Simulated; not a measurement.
# Relaxation around N on the Cl site in KCl

N on the Cl site in KCl, a crystal with space group Fm3̄m: neutral, in a supercell of 54 atoms whose total spin moment was set to 2 μB. The atoms were relaxed with PBEsol.

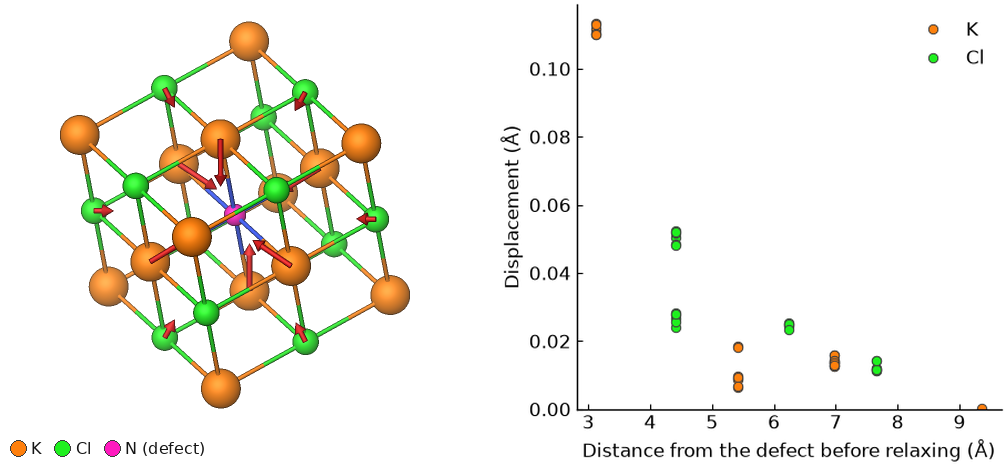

Left: the surroundings of the defect before relaxing, with arrows 13 times as long as the displacements. Right: how far each other atom moves.

The nearest neighbours of the N atom are six K. Their distance from it shrinks from 3.12 to 3.03 Å on average. The largest displacement of another atom is 0.11 Å; beyond 6.6 Å, half the shortest distance between a defect and its periodic image, no atom moves by more than 0.02 Å.

Run time: 8.9 min on 4 threads of Arm Neoverse V1, shared host (relaxation of atoms, PBEsol, spin-polarised, K27NCl26, 54 atoms, k-mesh 1×1×1, cutoff 420 eV).
